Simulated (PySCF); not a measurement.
# GeF2 (SMILES [F][Ge][F]): r2SCAN/cc-pVDZ

What is the vertical ionisation energy of GeF2 at r2SCAN/cc-pVDZ? The job is set up through a Python script.

Program for the calculation: PySCF 2.14.0.

## Step 1: The system as given

The species is GeF2 (3 atoms), meant as a singlet with charge 0. SMILES: `[F][Ge][F]`. The shape is that of a PBE0-D4/def2-TZVP optimisation.

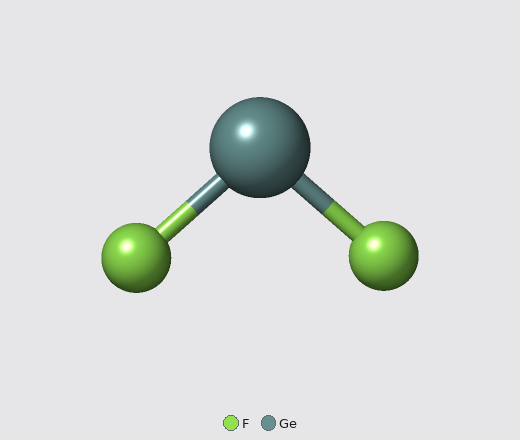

The structure, seen from a chosen angle (fluorine green, germanium teal).

## Step 2: A single-point energy at r2SCAN/cc-pVDZ

Input file input.py:

```python
from pyscf import gto, dft

mol = gto.M(
    atom='''
F   -0.675900  -1.101800  -0.497500
Ge   0.637500  -0.295200   0.320200
F    0.027600   1.332100   0.164100
''',
    max_memory=1860,
    basis='cc-pvdz',
    spin=0,
    verbose=4,
    charge=0,
)

mf = dft.RKS(mol)
mf.xc = 'r2scan'
mf.grids.level = 6
mf.conv_tol = 1e-10
mf.kernel()
if not mf.converged:
    mf = mf.newton().run(mf.mo_coeff, mf.mo_occ)

etot = mf.e_tot
print('E = %.10f Eh' % etot)
```

The run is started by

```sh
$ OMP_NUM_THREADS=1 python input.py
```

Standard output:

```text
PySCF version 2.14.0

[INPUT] num. atoms = 3
[INPUT] num. electrons = 50
[INPUT] charge = 0
[INPUT] spin (= nelec alpha-beta = 2S) = 0
[INPUT] symmetry False subgroup None
[INPUT] Mole.unit = angstrom
[INPUT] Symbol           X                Y                Z      unit          X                Y                Z       unit  Magmom
[INPUT]  1 F     -0.675900000000  -1.101800000000  -0.497500000000 AA   -1.277265887594  -2.082100244046  -0.940138746971 Bohr   0.0
[INPUT]  2 Ge     0.637500000000  -0.295200000000   0.320200000000 AA    1.204700404410  -0.557847151972   0.605090305086 Bohr   0.0
[INPUT]  3 F      0.027600000000   1.332100000000   0.164100000000 AA    0.052156441038   2.517304170533   0.310104057041 Bohr   0.0

nuclear repulsion = 191.062717693672
number of shells = 16
number of NR pGTOs = 129
number of NR cGTOs = 55
basis = cc-pvdz
ecp = {}

******** <class 'pyscf.dft.rks.RKS'> ********
method = RKS
initial guess = minao
damping factor = 0
level_shift factor = 0
DIIS = <class 'pyscf.scf.diis.CDIIS'>
diis_start_cycle = 1
diis_space = 8
diis_damp = 0
SCF conv_tol = 1e-10
SCF conv_tol_grad = None
SCF max_cycles = 50
direct_scf = True
direct_scf_tol = 1e-13
XC library pyscf.dft.libxc version 7.0.0
    S. Lehtola, C. Steigemann, M. J.T. Oliveira, and M. A.L. Marques.,  SoftwareX 7, 1–5 (2018)
XC functionals = r2scan
    J. W. Furness, A. D. Kaplan, J. Ning, J. P. Perdew, and J. Sun.,  J. Phys. Chem. Lett. 11, 8208-8215 (2020)
    J. W. Furness, A. D. Kaplan, J. Ning, J. P. Perdew, and J. Sun.,  J. Phys. Chem. Lett. 11, 9248-9248 (2020)
    J. W. Furness, A. D. Kaplan, J. Ning, J. P. Perdew, and J. Sun.,  J. Phys. Chem. Lett. 11, 8208-8215 (2020)
    J. W. Furness, A. D. Kaplan, J. Ning, J. P. Perdew, and J. Sun.,  J. Phys. Chem. Lett. 11, 9248-9248 (2020)
radial grids:
    Treutler-Ahlrichs [JCP 102, 346 (1995); DOI:10.1063/1.469408] (M4) radial grids

becke partition: Becke, JCP 88, 2547 (1988); DOI:10.1063/1.454033
pruning grids: <function nwchem_prune>
grids dens level: 6
symmetrized grids: False
atomic radii adjust function: <function treutler_atomic_radii_adjust>
small_rho_cutoff = 0
Set gradient conv threshold to 1e-05
Initial guess from minao.
tot grids = 191280
init E= -2276.09727230008
  HOMO = -0.303721712627068  LUMO = -0.109652216079013  gap/eV = 5.28090
cycle= 1 E= -2276.48247055405  delta_E= -0.385  |g|= 0.922  |ddm|= 1.42
  HOMO = -0.158738594618345  LUMO = -0.0908981773180666  gap/eV = 1.84603
cycle= 2 E= -2275.3515191324  delta_E= 1.13  |g|= 2.56  |ddm|=    2
  HOMO = -0.281561539774008  LUMO = -0.110568727104343  gap/eV = 4.65295
cycle= 3 E= -2276.64022022081  delta_E= -1.29  |g|= 0.0623  |ddm|= 1.53
  HOMO = -0.286928480658974  LUMO = -0.116724268694513  gap/eV = 4.63149
cycle= 4 E= -2276.64161350673  delta_E= -0.00139  |g|= 0.0351  |ddm|= 0.13
  HOMO = -0.285771238969399  LUMO = -0.115847053848905  gap/eV = 4.62387
cycle= 5 E= -2276.64195604889  delta_E= -0.000343  |g|= 0.00509  |ddm|= 0.0322
  HOMO = -0.285353267872431  LUMO = -0.115244031079129  gap/eV = 4.62891
cycle= 6 E= -2276.64196170446  delta_E= -5.66e-06  |g|= 0.00127  |ddm|= 0.00503
  HOMO = -0.285406578655961  LUMO = -0.115268204811383  gap/eV = 4.62970
cycle= 7 E= -2276.64196188414  delta_E= -1.8e-07  |g|= 0.000785  |ddm|= 0.00116
  HOMO = -0.285446011360008  LUMO = -0.115292814205549  gap/eV = 4.63010
cycle= 8 E= -2276.64196199614  delta_E= -1.12e-07  |g|= 4.89e-05  |ddm|= 0.000498
  HOMO = -0.285445685534988  LUMO = -0.115293166749443  gap/eV = 4.63009
cycle= 9 E= -2276.64196199675  delta_E= -6.09e-10  |g|= 5.37e-06  |ddm|= 4.73e-05
  HOMO = -0.285445849619566  LUMO = -0.115293409669424  gap/eV = 4.63008
cycle= 10 E= -2276.64196199675  delta_E= 2.27e-12  |g|= 1.08e-06  |ddm|= 5.67e-06
  HOMO = -0.285445638741004  LUMO = -0.115293284766353  gap/eV = 4.63008
Extra cycle  E= -2276.64196199675  delta_E= -2.73e-12  |g|= 2e-06  |ddm|= 1.75e-06
converged SCF energy = -2276.64196199675
E = -2276.6419619968 Eh
```

It took 14 s on 1 thread of Arm Neoverse V1, shared host; peak memory 0.31 GiB.

## Step 3: The doublet cation, same level

Input file job.py:

```python
from pyscf import gto, dft

molecule = gto.Mole()
molecule.atom = '''
F     -1.277266    -2.082100    -0.940139
Ge     1.204700    -0.557847     0.605090
F      0.052156     2.517304     0.310104
'''
molecule.max_memory = 1860
molecule.verbose = 3
molecule.basis = 'cc-pvdz'
molecule.unit = 'bohr'
molecule.charge = 1
molecule.spin = 1
molecule.build()

mf = dft.UKS(molecule)
mf.xc = 'r2scan'
mf.conv_tol = 1e-10
mf.grids.level = 6
mf.kernel()
if not mf.converged:
    mf = mf.newton().run(mf.mo_coeff, mf.mo_occ)

e_tot = mf.e_tot
print('E(%s) = %.9f' % ('R2SCAN', e_tot))
```

The run is started by

```sh
$ OMP_NUM_THREADS=1 python job.py
```

Standard output:

```text
WARN: HOMO -0.303721694367287 >= LUMO -0.303721694367283

converged SCF energy = -2276.22277107953  <S^2> = 0.75607034  2S+1 = 2.0060612
E(R2SCAN) = -2276.222771080
```

Run time: 30 s. Hardware: 1 thread of Arm Neoverse V1, shared host; peak memory 0.37 GiB.

## Step 4: What came out

At r2SCAN/cc-pVDZ:

```
                                          quantity           value
                        singlet GeF2: total energy  -2276.64196 Eh
                       singlet GeF2: dipole moment          2.19 D
                         singlet GeF2: HOMO energy        -7.77 eV
                         singlet GeF2: LUMO energy        -3.14 eV
                       singlet GeF2: HOMO–LUMO gap         4.63 eV
                      doublet cation: total energy  -2276.22277 Eh
doublet cation: HOMO energy (highest over α and β)       -16.93 eV
 doublet cation: LUMO energy (lowest over α and β)       -14.90 eV
                              doublet cation: ⟨S²⟩           0.756
vertical ionisation energy (to the doublet cation)       11.407 eV
```

What this shows: Removing an electron at fixed nuclei costs 11.41 eV (1101 kJ/mol). The negative HOMO energy of the first species, 7.77 eV, lies 3.64 eV below that difference. Mulliken charges (singlet GeF2) run from -0.36 on F1 to +0.72 on Ge2; they depend strongly on the basis. Mulliken charges (doublet cation) run from -0.16 on F1 to +1.33 on Ge2.
